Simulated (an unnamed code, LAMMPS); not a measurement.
# A vacancy of O at several sites of amorphous 82P2O5-18La2O3 (mol %) (73 atoms): runs compared

Aim: make a vacancy of O at several sites of amorphous 82P2O5-18La2O3 (mol %) (73 atoms), relax each, and compare their energies.

Computed with the unnamed code: Kohn-Sham DFT, r2SCAN, PAW (set soft_2), plane waves.

**1. The cell as built**

The cell holds 73 atoms: 18 P, 4 La and 51 O. Cell: a = 10.299 Å, b = 10.299 Å, c = 10.299 Å, α = 90.0°, β = 90.0°, γ = 90.0°. 73 atoms (18 P, 4 Nd, 51 O) placed at random at 3.07 g/cm³, melted at 5000 K for 10 ps at fixed volume with the Morse and Coulomb pair potential with partial charges (Pedone, Malavasi, Menziani, Cormack and Segre, J. Phys. Chem. B 110, 11780 (2006)). Quenched from 5000 K to 300 K at 50 K/ps and fixed volume, held 10 ps at zero pressure, then minimised at fixed cell. Then Nd was replaced by La and the cell scaled by 1.011 (the potential has no terms for the new elements, so the cell is a start for a DFT relaxation).

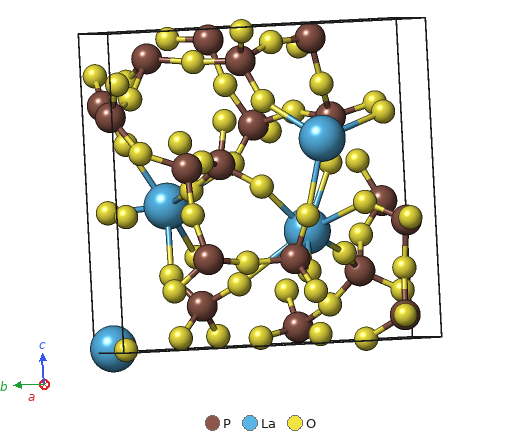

The cell as built. Bonds to atoms that aren't drawn are left out. Some periodic images of atoms are drawn too.

What the set-up can't give: The quench rate of 50 K/ps is many orders above laboratory rates, so the cell is likely richer in defects and strain than a real sample. The starting topology of bonds comes from the classical model, and needn't be the one that DFT or experiment would give. The Brillouin zone is sampled at Γ only, in a cell whose shortest periodic width is 10 Å. The levels lack spin–orbit coupling, which is large for the heavy elements here.

**2. The reference run**

The reference is a single point at the end of the relaxation.

Every defect cell starts from the geometry of this run and is relaxed in the fixed cell.

Its input, with most atom lines left out:

```yaml
crystal:
  lattice:
    - [10.29947, 0.0, 0.0]
    - [0.0, 10.29947, 0.0]
    - [0.0, 0.0, 10.29947]
  atoms:
    - { symbol: P, position: [0.75725, 0.62014, 0.95366] }
    - { symbol: P, position: [0.0722, 0.47363, 0.27275] }
    - { symbol: P, position: [0.59273, 0.96691, 0.77758] }
    - { symbol: P, position: [0.74097, 0.45016, 0.71419] }
    - { symbol: P, position: [0.52609, 0.25322, 0.71918] }
    - { symbol: P, position: [0.21061, 0.10174, 0.34537] }
    - { symbol: P, position: [0.95091, 0.73799, 0.30679] }
    [... atom lines 8 to 73 left out ...]
kpoints:
  mp_grid: { grid: [1, 1, 1] }
hamiltonian:
  xc: r2scan
scf:
  occupations: { method: fixed }
output:
  forces: true
  stress: true
  populations: true
  dos:
    method: { smearing: { sigma: 0.15 } }
    de: 0.1
    projected: { site_lists: { La: [La], O: [O], P: [P] } }
  eigenvalues: true
  write_density: true
  write_potential: true
  volumetric_format: npy
  elf: true
```

```
free energy per atom   : -928.3318 eV/atom
r.m.s. force component : 0.06657 eV/Å
pressure               : -2.796 GPa
```

Filled and empty levels are parted by 4.43 eV (at Γ alone); a semilocal functional tends to put such gaps too low. In a disordered cell it changes from sample to sample, and tail or defect levels can set it.

**3. The runs**

Each row is one run, on 4 threads of Arm Neoverse V1, shared host. The free energy is the program's total, comparable only between runs with the same functional, potentials and atoms.

| run | atoms | outcome | ionic steps, all passes | free energy (eV) | time | host memory (GiB) |
| --- | --- | --- | --- | --- | --- | --- |
| Single point at the start | 73 | converged | - | -67761.704 | 36 s | 2.9 |
| Relaxation | 73 | cut at the time limit | 28 | -67768.225 | 12 min | 2.9 |
| Single point at the relaxed geometry | 73 | converged | - | -67768.225 | 47 s | 2.9 |
| Vacancy of O, site O36 | 72 | cut at the time limit | 13 | -67199.051 | 19 min | 3.9 |
| Vacancy of O, site O29 | 72 | cut at the time limit | 9 | -67198.059 | 16 min | 3.9 |
| Vacancy of O, site O68 | 72 | cut at the time limit | 5 | -67197.461 | 8.8 min | 3.9 |

The surroundings of site O36, the cheapest one, where its relaxation stopped: 14 atoms, nearest first, with positions taken from that point. Atoms keep their numbers of the cell before the removal, where the removed atom was number 36.

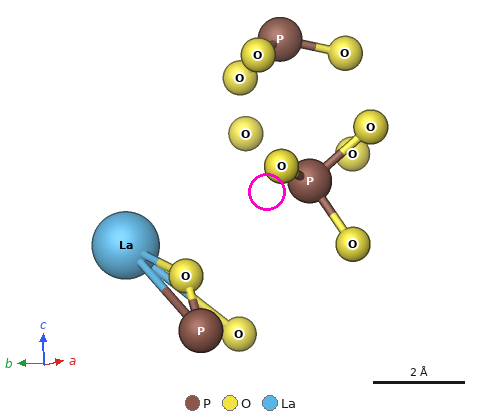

The atoms of the table, within 3.7 Å (arrows a, b, c point along x, y, z); some may hide others. A ring marks the centre wherever it is empty.

| atom | x | y | z | distance (Å) | bonds |
| --- | --- | --- | --- | --- | --- |
| P18 | -0.35 | -1.42 | 0.31 | 1.49 | 3 |
| O72 | -1.77 | -1.67 | 0.76 | 2.55 | 2 |
| O31 | -0.16 | -2.40 | -1.09 | 2.64 | 2 |
| O60 | -1.79 | 0.99 | -1.74 | 2.69 | 2 |
| O67 | 0.90 | 1.26 | 2.42 | 2.88 | 2 |
| O45 | 0.51 | -2.51 | 1.46 | 2.95 | 2 |
| O34 | -0.79 | -0.44 | 3.12 | 3.25 | 2 |
| P16 | 0.62 | -0.05 | 3.34 | 3.39 | 4 |
| La22 | -0.94 | 3.20 | -1.19 | 3.54 | 6 |
| O54 | 1.71 | -1.03 | 2.95 | 3.57 | 2 |
| O24 | 3.60 | 0.19 | 0.52 | 3.65 | 2 |
| O29 | 0.82 | 1.44 | -3.27 | 3.67 | 2 |
| O35 | 2.63 | 2.37 | 1.00 | 3.68 | 2 |
| P13 | -2.38 | 0.22 | -2.88 | 3.75 | 4 |

The column of bonds counts only the pairs O-P within 2.11 Å, O-La within 3.19 Å; other neighbours, such as metal atoms beside each other in a compound, aren't counted, and periodic images can show an atom twice.

**4. The sites compared**

All these cells hold the same atoms, so their energies can be compared with no chemical potential.

| site | neighbours | mean distance (Å) | atoms within 6 Å | energy over the best site (eV) | before relaxation (eV) | gain on relaxing (eV) |
| --- | --- | --- | --- | --- | --- | --- |
| O36 * | P | 1.47 | 59 | 0.00 | 0.00 | 0.87 |
| O29 * | La2P | 2.35 | 62 | 0.99 | 0.80 | 0.68 |
| O68 * | P2 | 1.61 | 58 | 1.59 | 1.38 | 0.66 |

* The relaxation didn't finish, so this cell's energy would fall further, and differences against it can move either way. Neighbours are those of the relaxed host within 2.08 Å (O-P), 3.19 Å (O-La); other pairs aren't counted.

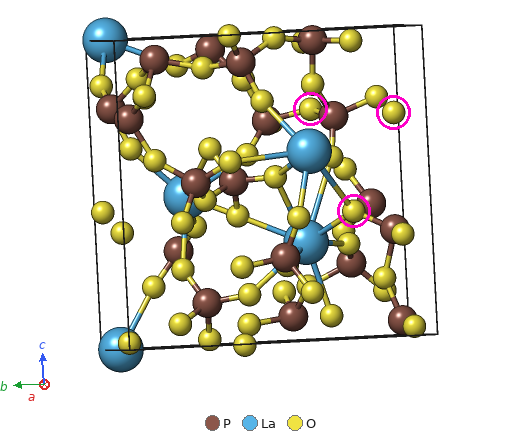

The relaxed cell with the tried sites ringed. Bonds to atoms that aren't drawn are left out. Some periodic images of atoms are drawn too.

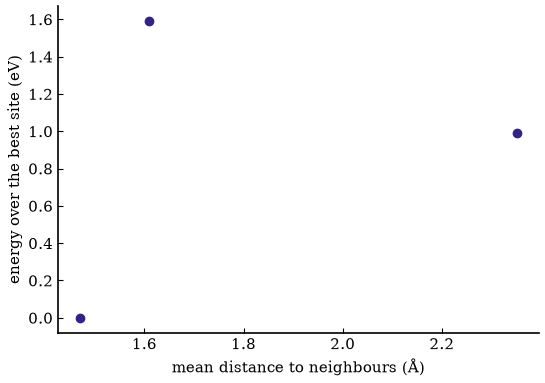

Site energy against the site's surroundings.

**5. Outcome**

The cheapest site is O36 (1 neighbour, P, relaxation unfinished); the dearest, O68 (2 neighbours, P2, relaxation unfinished), costs 1.6 eV more. By coordination the energies over the best site are 0.00 eV with 1 neighbour, 1.59 eV with 2 neighbours and 0.99 eV with 3 neighbours. Relaxation gains 0.66 to 0.87 eV and leaves the best site the same.

**Limits.** Defects are neutral and interact with their images. The reference ran with fixed occupations, but 3 of the 3 defect cells with fermi-dirac smearing of 0.025 eV, spin polarised. The host's own relaxation stopped at its limit, so the gains on relaxing hold what was left of it. In the spin-polarised runs the search for a state of lower energy was switched off. Only 3 of the 51 O sites were tried; unless symmetry makes the others alike to these, a cheaper one may exist. The pressure of -2.8 GPa belongs to a cell and atoms that aren't relaxed at this level.

The DFT runs together took 57 min of wall time.

[Logs are printed without paths, hosts, clocks, repeated set-up lines and the standing remarks that a program may print on its own settings, such as how far it seeks lower states.]

[Hosts, paths, dates, database ids (printed as entryN), source tags and the programs' standing remarks are cut or masked in the printed files.]
